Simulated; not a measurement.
**SiH4+ (doublet): correlated methods under varied settings at distance Si1–H3 = 1.863 Å**

Aim: run SiH4+ (doublet) at one geometry under a spread of methods and options, and see what each costs and gives.

Method: the settings change from run to run; program: unnamed code, Gaussian basis.

19 further runs of the same task are left out: 14 that didn't finish, 5 set aside as unsound or not needed.

### 1 What is computed

The geometry derives from a PBE0/def2-TZVP stationary point (not a proven minimum). One bond is set to the value named and the two fragments are kept rigid.

5 atoms, charge 1, spin multiplicity 2.

Atoms are counted from 1 here; the program's logs count them from 0.

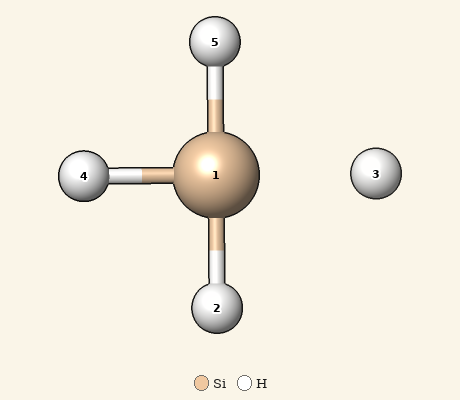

The geometry (silicon light orange, hydrogen white); atoms are numbered from 1 in the order of the file.

### 2 NEVPT4(SD)(3,3)/6-31G

in.yaml reads:

```yaml
crystal:
  periodic: [false, false, false]
  atoms:
    - {symbol: Si, position_ang: [0.000112, 0.007194, -0.007240]}
    - {symbol: H, position_ang: [-0.011054, 1.098051, 1.076541]}
    - {symbol: H, position_ang: [-0.020294, -1.305879, 1.314195]}
    - {symbol: H, position_ang: [0.016955, 1.091026, -1.097974]}
    - {symbol: H, position_ang: [0.011278, -1.083663, -1.091021]}
basis:
  gaussian: {orbitals: 6-31G}
total_charge: 1
magnetization: {spin_polarized: false, initial_magnetization: 1}
correlation: {method: fic_nevpt4_sd, electrons: outside_noble_gas, active_space: {window: {electrons: 3, orbitals: 3}}}
scf: {lower_state_search: off}
```

Started as:

```console
$ dft run in.yaml --threads 1 --pin off --events-out ev --progress --plain --max-ram 2393MiB
```

The program printed:

```text
Functional definition: HF
  name "HF"
  cite "Fock, Z. Phys. 61, 126 (1930) doi:10.1007/BF01340294"
  parent pbe
  exchange = exact_x
  correlation = 0
these checks for a lower state are left out or cut short: stability, starts, cluster_reference, orbital_swaps, neighbouring_geometries, increment
268 factors; integrals over basis functions are off by at most 2.1e-4 eV
mean field evaluation 1: about -7910.1923 eV, gradient 6.3e0 eV
mean field evaluation 2: about -7910.1925 eV, gradient 6.3e0 eV
mean field evaluation 4: about -7910.4997 eV, gradient 8.9e-1 eV
mean field evaluation 8: about -7910.5928 eV, gradient 2.3e-2 eV
mean field -7910.59261150 eV, -290.7089164803 hartree, gradient 8.6e-7 eV, S^2 0.750000; 0 other end points of the search recorded, 0 dependent functions left out
reference -7910.59261150 eV, -290.7089164803 hartree; 9, 8 occupied and 12, 13 virtual orbitals, 268 factors
state -7911.18943098 eV, -290.7308491915 hartree
state -7911.18943098 eV, -290.7308491915 hartree; corrected -7913.01135244 eV, -290.7978035705 hartree
Total energy: -7913.01135244 eV, -290.7978035705 hartree
Checks for a lower state left out: stability, starts, cluster_reference, orbital_swaps, neighbouring_geometries, increment
```

It took 0.3 s on 1 thread of Intel Xeon 6975P-C, shared host.

From the report: 9 determinants; active occupations 1.96, 1.00, 0.04.

### 3 CCSD(T) on UHF/6-31G

in.yaml, as its differences from that of step 2:

```diff
@@ -11,4 +11,4 @@
 total_charge: 1
-magnetization: {spin_polarized: false, initial_magnetization: 1}
-correlation: {method: fic_nevpt4_sd, electrons: outside_noble_gas, active_space: {window: {electrons: 3, orbitals: 3}}}
+magnetization: {spin_polarized: true, initial_magnetization: 1}
+correlation: {method: ccsd_t, electrons: outside_noble_gas}
 scf: {lower_state_search: off}
```

The command is unchanged.

The program printed, cut to the lines that bear on the results:

```text
Functional definition: HF
  name "HF"
  cite "Fock, Z. Phys. 61, 126 (1930) doi:10.1007/BF01340294"
  parent pbe
[...]
268 factors; integrals over basis functions are off by at most 2.1e-4 eV
[...]
mean field -7910.95128856 eV, -290.7220976193 hartree, gradient 4.5e-6 eV, S^2 0.836578; 0 other end points of the search recorded, 0 dependent functions left out
5 core orbitals not correlated: weight in the atoms' cores, before any rotation towards them, 1.000 or more for the frozen orbitals, at most 0.000 for the correlated occupied ones
reference -7910.95128856 eV, -290.7220976193 hartree; 4, 3 occupied and 12, 13 virtual orbitals, 268 factors
second order -1.34990097 eV of doubles, -0.00000000 eV of singles
cycle   1  -1.75609019 eV  change   -4.1e-1 eV  update   6.4e-2
[...]
cycle  11  -2.09212295 eV  change   -5.9e-6 eV  update   4.7e-6
perturbative correction -0.03136464 eV, -0.0011526294 hartree
Total energy: -7913.07477616 eV, -290.8001343490 hartree
Checks for a lower state left out: stability, starts, cluster_reference, orbital_swaps, neighbouring_geometries, increment
```

Run time: 0.27 s. Hardware: 1 thread of Intel Xeon 6975P-C, shared host.

From the report: ⟨S²⟩ of the determinant 0.837 (pure doublet: 0.75); correlation -2.1235 eV; T1 0.023; largest double amplitude 0.07.

### 4 NEVPT2(3,8)/6-31G

in.yaml, as its differences from that of step 3:

```diff
@@ -11,4 +11,3 @@
 total_charge: 1
-magnetization: {spin_polarized: true, initial_magnetization: 1}
-correlation: {method: ccsd_t, electrons: outside_noble_gas}
-scf: {lower_state_search: off}
+magnetization: {spin_polarized: false, initial_magnetization: 1}
+correlation: {method: sc_nevpt2, electrons: outside_noble_gas, active_space: {window: {electrons: 3, orbitals: 8}, states: [{multiplicity: 2, weights: [1, 1]}, {multiplicity: 4, weights: [1]}], root: 1}}
```

Launched as before.

The program printed, cut to the lines that bear on the results:

```text
Functional definition: HF
  name "HF"
  cite "Fock, Z. Phys. 61, 126 (1930) doi:10.1007/BF01340294"
  parent pbe
[...]
456 factors; integrals over basis functions are off by at most 1.2e-7 eV
[...]
mean field -7910.59270610 eV, -290.7089199568 hartree, gradient 9.0e-7 eV, S^2 0.750000; 0 other end points of the search recorded, 0 dependent functions left out
reference -7910.59270610 eV, -290.7089199568 hartree; 9, 8 occupied and 12, 13 virtual orbitals, 456 factors
state -7911.39855632 eV, -290.7385344064 hartree
state -7909.29723740 eV, -290.6613123604 hartree
state -7911.39855632 eV, -290.7385344064 hartree; corrected -7912.53029859 eV, -290.7801251674 hartree
state -7909.29723740 eV, -290.6613123604 hartree; corrected -7910.53131075 eV, -290.7066637192 hartree
state -7907.69235023 eV, -290.6023338446 hartree
state -7907.69235023 eV, -290.6023338446 hartree; corrected -7908.83190516 eV, -290.6442117158 hartree
Total energy: -7910.53131075 eV, -290.7066637192 hartree
```

Run time: 0.9 s. Hardware: 1 thread of Intel Xeon 6975P-C, shared host.

From the report: 120 determinants; active occupations (of the averaged states) 1.56, 0.75, 0.67, 0.02, 0.01, 0.00, 0.00, 0.00.

### 5 MRCISD+Q(3,5)/STO-3G

in.yaml reads:

```yaml
crystal:
  periodic: [false, false, false]
  atoms:
    - {symbol: Si, position_ang: [0.000112, 0.007194, -0.007240]}
    - {symbol: H, position_ang: [-0.011054, 1.098051, 1.076541]}
    - {symbol: H, position_ang: [-0.020294, -1.305879, 1.314195]}
    - {symbol: H, position_ang: [0.016955, 1.091026, -1.097974]}
    - {symbol: H, position_ang: [0.011278, -1.083663, -1.091021]}
basis:
  gaussian: {orbitals: STO-3G}
total_charge: 1
magnetization: {spin_polarized: false, initial_magnetization: 1}
correlation: {method: fic_mrcisd_q, electrons: all, active_space: {window: {electrons: 3, orbitals: 5}, states: [{multiplicity: 2, weights: [0.5, 1, 1, 1]}], root: 0}}
```

The command is unchanged.

The program printed, cut to the lines that bear on the results:

```text
Functional definition: HF
  name "HF"
  cite "Fock, Z. Phys. 61, 126 (1930) doi:10.1007/BF01340294"
  parent pbe
[...]
202 factors; integrals over basis functions are off by at most 2.6e-8 eV
[...]
mean field -7822.22342943 eV, -287.4614089382 hartree, gradient 4.9e-6 eV, S^2 0.750000; 0 other end points of the search recorded, 0 dependent functions left out
reference -7822.22342943 eV, -287.4614089382 hartree; 9, 8 occupied and 4, 5 virtual orbitals, 202 factors
state -7823.04462361 eV, -287.4915872674 hartree
state -7820.14894059 eV, -287.3851728792 hartree
state -7818.22554806 eV, -287.3144895074 hartree
state -7818.00487047 eV, -287.3063797559 hartree
contracted CI cycle   1: correlation 0.00000000 eV, 0.0000000000 hartree, residual 8.40e0 eV
contracted CI cycle   2: correlation -1.50367931 eV, -0.0552591954 hartree, residual 2.84e0 eV
[...]
contracted CI cycle   1: correlation 0.00000000 eV, 0.0000000000 hartree, residual 8.70e0 eV
contracted CI cycle   2: correlation -1.76328817 eV, -0.0647996449 hartree, residual 2.90e0 eV
contracted CI cycle   3: correlation -1.87206640 eV, -0.0687971711 hartree, residual 7.45e-1 eV
contracted CI cycle   4: correlation -1.88093476 eV, -0.0691230775 hartree, residual 1.93e-1 eV
contracted CI cycle   5: correlation -1.88167465 eV, -0.0691502679 hartree, residual 5.39e-2 eV
contracted CI cycle   6: correlation -1.88172535 eV, -0.0691521312 hartree, residual 1.73e-2 eV
contracted CI cycle   7: correlation -1.88172937 eV, -0.0691522789 hartree, residual 5.63e-3 eV
contracted CI cycle   8: correlation -1.88172997 eV, -0.0691523011 hartree, residual 2.09e-3 eV
contracted CI cycle   9: correlation -1.88173004 eV, -0.0691523034 hartree, residual 4.81e-4 eV
state -7818.00487047 eV, -287.3063797559 hartree; corrected -7820.03851643 eV, -287.3811148663 hartree
Total energy: -7824.73271008 eV, -287.5536233011 hartree
```

Run time: 0.54 s. Hardware: 1 thread of Intel Xeon 6975P-C, shared host.

From the report: 28 determinants; active occupations (of the averaged states) 1.38, 0.93, 0.57, 0.11, 0.02.

### 6 CASCI(7,7)/6-31G

in.yaml, as its differences from that of step 5:

```diff
@@ -9,5 +9,6 @@
 basis:
-  gaussian: {orbitals: STO-3G}
+  gaussian: {orbitals: 6-31G}
 total_charge: 1
 magnetization: {spin_polarized: false, initial_magnetization: 1}
-correlation: {method: fic_mrcisd_q, electrons: all, active_space: {window: {electrons: 3, orbitals: 5}, states: [{multiplicity: 2, weights: [0.5, 1, 1, 1]}], root: 0}}
+correlation: {active_space: {window: {electrons: 7, orbitals: 7}, fixed_orbitals: true}}
+scf: {lower_state_search: light}
```

Same command.

The program printed:

```text
Functional definition: HF
  name "HF"
  cite "Fock, Z. Phys. 61, 126 (1930) doi:10.1007/BF01340294"
  parent pbe
  exchange = exact_x
  correlation = 0
268 factors; integrals over basis functions are off by at most 2.1e-4 eV
mean field evaluation 1: about -7910.1923 eV, gradient 6.3e0 eV
mean field evaluation 2: about -7910.1925 eV, gradient 6.3e0 eV
mean field evaluation 4: about -7910.4997 eV, gradient 8.9e-1 eV
mean field evaluation 8: about -7910.5928 eV, gradient 2.3e-2 eV
mean field -7910.59261150 eV, -290.7089164803 hartree, gradient 8.6e-7 eV, S^2 0.750000; 0 other end points of the search recorded, 0 dependent functions left out
reference -7910.59261150 eV, -290.7089164803 hartree; 9, 8 occupied and 12, 13 virtual orbitals, 268 factors
state -7911.15149181 eV, -290.7294549531 hartree
Total energy: -7911.15149181 eV, -290.7294549531 hartree
```

Run time: 0.12 s. Hardware: 1 thread of Intel Xeon 6975P-C, shared host.

From the report: 300 determinants; active occupations 1.99, 1.99, 1.97, 1.00, 0.03, 0.01, 0.00.

### 7 MRCISD+Q(11,6)/6-31G

in.yaml, as its differences from that of step 6:

```diff
@@ -12,3 +12,5 @@
 magnetization: {spin_polarized: false, initial_magnetization: 1}
-correlation: {active_space: {window: {electrons: 7, orbitals: 7}, fixed_orbitals: true}}
+hamiltonian: {pseudopotentials: {relativity: none}}
+correlation: {method: fic_mrcisd_q, electrons: all, active_space: {window: {electrons: 11, orbitals: 6}}}
+accuracy: high
 scf: {lower_state_search: light}
```

The command is unchanged.

The program printed, cut to the lines that bear on the results:

```text
Functional definition: HF
  name "HF"
  cite "Fock, Z. Phys. 61, 126 (1930) doi:10.1007/BF01340294"
  parent pbe
[...]
471 factors; integrals over basis functions are off by at most 2.6e-9 eV
[...]
mean field -7910.59270611 eV, -290.7089199571 hartree, gradient 7.8e-9 eV, S^2 0.750000; 0 other end points of the search recorded, 0 dependent functions left out
reference -7910.59270611 eV, -290.7089199571 hartree; 9, 8 occupied and 12, 13 virtual orbitals, 471 factors
state -7910.59270611 eV, -290.7089199571 hartree
contracted CI cycle   1: correlation 0.00000000 eV, 0.0000000000 hartree, residual 1.06e1 eV
contracted CI cycle   2: correlation -2.17135294 eV, -0.0797957487 hartree, residual 3.27e0 eV
contracted CI cycle   3: correlation -2.33152425 eV, -0.0856819357 hartree, residual 8.62e-1 eV
contracted CI cycle   4: correlation -2.34473382 eV, -0.0861673785 hartree, residual 1.97e-1 eV
[...]
contracted CI cycle   7: correlation -2.34559434 eV, -0.0861990023 hartree, residual 5.35e-3 eV
contracted CI cycle   8: correlation -2.34559495 eV, -0.0861990244 hartree, residual 2.03e-3 eV
contracted CI cycle   9: correlation -2.34559502 eV, -0.0861990270 hartree, residual 5.85e-4 eV
contracted CI cycle  10: correlation -2.34559503 eV, -0.0861990273 hartree, residual 1.94e-4 eV
contracted CI cycle  11: correlation -2.34559503 eV, -0.0861990273 hartree, residual 6.47e-5 eV
contracted CI cycle  12: correlation -2.34559503 eV, -0.0861990273 hartree, residual 2.24e-5 eV
contracted CI cycle  13: correlation -2.34559503 eV, -0.0861990273 hartree, residual 7.30e-6 eV
contracted CI cycle  14: correlation -2.34559503 eV, -0.0861990273 hartree, residual 2.41e-6 eV
contracted CI cycle  15: correlation -2.34559503 eV, -0.0861990273 hartree, residual 7.25e-7 eV
state -7910.59270611 eV, -290.7089199571 hartree; corrected -7913.12379612 eV, -290.8019357996 hartree
WARN: 5 active orbitals are nearly empty or full. The corrections depend on them more than the energy does, and are more stable in an active space without them
Total energy: -7913.12379612 eV, -290.8019357996 hartree
```

It took 0.93 s on 1 thread of Intel Xeon 6975P-C, shared host.

From the report: 4 determinants; active occupations 2.00, 2.00, 2.00, 2.00, 2.00, 1.00. The report marks this result as in doubt.

### 8 CASSCF(3,2)/def2-mTZVP

in.yaml reads:

```yaml
crystal:
  periodic: [false, false, false]
  atoms:
    - {symbol: Si, position_ang: [0.000112, 0.007194, -0.007240]}
    - {symbol: H, position_ang: [-0.011054, 1.098051, 1.076541]}
    - {symbol: H, position_ang: [-0.020294, -1.305879, 1.314195]}
    - {symbol: H, position_ang: [0.016955, 1.091026, -1.097974]}
    - {symbol: H, position_ang: [0.011278, -1.083663, -1.091021]}
basis:
  gaussian: {orbitals: def2-mTZVP}
total_charge: 1
magnetization: {spin_polarized: false, initial_magnetization: 1}
correlation: {active_space: {window: {electrons: 3, orbitals: 2}, states: [{multiplicity: 2, weights: [1, 1]}], root: 0}}
accuracy: high
output: {forces: true}
```

Launched as before.

The program printed, cut to the lines that bear on the results:

```text
Functional definition: HF
  name "HF"
  cite "Fock, Z. Phys. 61, 126 (1930) doi:10.1007/BF01340294"
  parent pbe
[...]
654 factors; integrals over basis functions are off by at most 3.6e-9 eV
[...]
mean field -7912.21632457 eV, -290.7685868353 hartree, gradient 1.5e-8 eV, S^2 0.750000; 0 other end points of the search recorded, 0 dependent functions left out
reference -7912.21632457 eV, -290.7685868353 hartree; 9, 8 occupied and 25, 26 virtual orbitals, 654 factors
state -7911.99682727 eV, -290.7605204582 hartree
state -7907.75979293 eV, -290.6048123181 hartree
[...]
Total energy: -7911.99682727 eV, -290.7605204582 hartree
Atom 0 at     0.000112     0.007194    -0.007240 Å, force     0.005490     0.353274    -0.355524 eV/Å
Atom 1 at    -0.011054     1.098051     1.076541 Å, force    -0.002709    -1.033349     0.004193 eV/Å
Atom 2 at    -0.020294    -1.305879     1.314195 Å, force     0.018015     1.159222    -1.166605 eV/Å
Atom 3 at     0.016955     1.091026    -1.097974 Å, force    -0.007484    -0.481596     0.484663 eV/Å
Atom 4 at     0.011278    -1.083663    -1.091021 Å, force    -0.013312     0.002449     1.033273 eV/Å
Dipole moment:    -0.001948    -0.125325     0.126123 e Å
```

It took 0.42 s on 1 thread of Intel Xeon 6975P-C, shared host.

From the report: 2 determinants; active occupations (of the averaged states) 1.50, 1.50.

### 9 CCSDT(Q) on UHF/6-31G

in.yaml reads:

```yaml
crystal:
  periodic: [false, false, false]
  atoms:
    - {symbol: Si, position_ang: [0.000112, 0.007194, -0.007240]}
    - {symbol: H, position_ang: [-0.011054, 1.098051, 1.076541]}
    - {symbol: H, position_ang: [-0.020294, -1.305879, 1.314195]}
    - {symbol: H, position_ang: [0.016955, 1.091026, -1.097974]}
    - {symbol: H, position_ang: [0.011278, -1.083663, -1.091021]}
basis:
  gaussian: {orbitals: 6-31G}
total_charge: 1
magnetization: {spin_polarized: true, initial_magnetization: 1}
correlation: {method: ccsdt_q, electrons: all}
```

The command is unchanged.

The program printed, cut to the lines that bear on the results:

```text
Functional definition: HF
  name "HF"
  cite "Fock, Z. Phys. 61, 126 (1930) doi:10.1007/BF01340294"
  parent pbe
[...]
456 factors; integrals over basis functions are off by at most 1.2e-7 eV
[...]
mean field -7910.95138095 eV, -290.7221010144 hartree, gradient 5.0e-6 eV, S^2 0.836578; 3 other end points of the search recorded, 0 dependent functions left out
determinant -7910.95138095 eV, -290.7221010144 hartree, with singles and doubles -7913.13373772 eV, -290.8023011467 hartree
determinant -7908.70064779 eV, -290.6393880965 hartree, with singles and doubles -7911.13776561 eV, -290.7289505243 hartree
determinant -7908.05617881 eV, -290.6157042981 hartree, with singles and doubles -7911.33014484 eV, -290.7360203307 hartree
determinant -7907.75329649 eV, -290.6045735782 hartree, with singles and doubles -7909.32581492 eV, -290.6623625647 hartree
reference -7910.95138095 eV, -290.7221010144 hartree; 9, 8 occupied and 12, 13 virtual orbitals, 456 factors
second order -1.44799503 eV of doubles, -0.00000000 eV of singles
cycle   1  -1.84773233 eV  change   -4.0e-1 eV  update   6.5e-2
[...]
cycle  14  -2.23684218 eV  change   -9.7e-7 eV  update   8.3e-7
perturbative correction -0.00075794 eV, -0.0000278537 hartree
Total energy: -7913.18898107 eV, -290.8043313020 hartree
```

It took 6 s on 1 thread of Intel Xeon 6975P-C, shared host; peak memory 0.26 GiB.

From the report: ⟨S²⟩ of the determinant 0.837 (pure doublet: 0.75); correlation -2.2376 eV; T1 0.016; largest double amplitude 0.08.

### 10 CCSDT(Q) on ROHF/6-31G

in.yaml, as its differences from that of step 9:

```diff
@@ -11,3 +11,5 @@
 total_charge: 1
-magnetization: {spin_polarized: true, initial_magnetization: 1}
-correlation: {method: ccsdt_q, electrons: all}
+magnetization: {spin_polarized: false, initial_magnetization: 1}
+correlation: {method: ccsdt_q, electrons: outside_noble_gas}
+accuracy: high
+output: {forces: true}
```

Same command.

The program printed, cut to the lines that bear on the results:

```text
Functional definition: HF
  name "HF"
  cite "Fock, Z. Phys. 61, 126 (1930) doi:10.1007/BF01340294"
  parent pbe
[...]
471 factors; integrals over basis functions are off by at most 2.6e-9 eV
[...]
mean field -7910.59270611 eV, -290.7089199571 hartree, gradient 7.8e-9 eV, S^2 0.750000; 1 other end points of the search recorded, 0 dependent functions left out
determinant -7910.59270611 eV, -290.7089199571 hartree, with singles and doubles -7913.04386494 eV, -290.7989983826 hartree
determinant -7907.96608327 eV, -290.6123933481 hartree, with singles and doubles -7911.24436077 eV, -290.7328678244 hartree
5 core orbitals not correlated: weight in the atoms' cores, before any rotation towards them, 1.000 or more for the frozen orbitals, at most 0.000 for the correlated occupied ones
reference -7910.59270611 eV, -290.7089199571 hartree; 4, 3 occupied and 12, 13 virtual orbitals, 471 factors
second order -1.50005595 eV of doubles, -0.12246694 eV of singles
cycle   1  -2.09511410 eV  change   -4.7e-1 eV  update   7.5e-2
[...]
cycle  25  -2.50095483 eV  change  -1.4e-10 eV  update  1.2e-10
perturbative correction -0.00065780 eV, -0.0000241737 hartree
[...]
Total energy: -7913.09431874 eV, -290.8008525258 hartree
Atom 0 at     0.000112     0.007194    -0.007240 Å, force     0.001405     0.090434    -0.091010 eV/Å
Atom 1 at    -0.011054     1.098051     1.076541 Å, force    -0.007581    -0.321523     0.524063 eV/Å
Atom 2 at    -0.020294    -1.305879     1.314195 Å, force     0.007375     0.474553    -0.477575 eV/Å
Atom 3 at     0.016955     1.091026    -1.097974 Å, force     0.004329     0.278563    -0.280337 eV/Å
Atom 4 at     0.011278    -1.083663    -1.091021 Å, force    -0.005528    -0.522027     0.324859 eV/Å
Dipole moment:    -0.000741    -0.047705     0.048009 e Å
```

It took 6.5 s on 1 thread of Intel Xeon 6975P-C, shared host.

From the report: correlation -2.5016 eV; T1 0.055; largest double amplitude 0.08.

### 11 The runs in one table

Where basis and cores are those of an earlier FCI/6-31G run (-7913.0945 eV), and the state is the same kind, the miss against it is given. † marks a result that the program doubts.

| level | correlated | functions | energy (eV) | from FCI (meV) | time |
| --- | --- | --- | --- | --- | --- |
| NEVPT4(SD)(3,3)/6-31G | outside noble gas | 21 | -7913.0114 | 83.2 | 0.3 s |
| CCSD(T) on UHF/6-31G | outside noble gas | 21 | -7913.0748 | 19.8 | 0.27 s |
| NEVPT2(3,8)/6-31G (excited root 1 of an average) | outside noble gas | 21 | -7910.5313 |  | 0.9 s |
| MRCISD+Q(3,5)/STO-3G (lowest root of an average) | all | 13 | -7824.7327 |  | 0.54 s |
| CASCI(7,7)/6-31G |  | 21 | -7911.1515 | 1943.1 | 0.12 s |
| MRCISD+Q(11,6)/6-31G † | all | 21 | -7913.1238 |  | 0.93 s |
| CASSCF(3,2)/def2-mTZVP (lowest root of an average) |  | 34 | -7911.9968 |  | 0.42 s |
| CCSDT(Q) on UHF/6-31G | all | 21 | -7913.1890 |  | 6 s |
| CCSDT(Q) on ROHF/6-31G | outside noble gas | 21 | -7913.0943 | 0.2 | 6.5 s |

### 12 Summary of results

```
quantity                          value
    runs                              9
quickest       CASCI(7,7)/6-31G, 0.12 s
 slowest  CCSDT(Q) on ROHF/6-31G, 6.5 s
```

**Reading.** Total energies in different bases, with other cores or another treatment of relativity can't be set against each other. CCSDT(Q) on ROHF/6-31G took 54 times as long as CASCI(7,7)/6-31G; the jobs differ in more than the method. Among the correlated runs with a miss given, it spans +0 to +83 meV. Hartree-Fock, CASSCF and CASCI lack dynamic correlation by design.
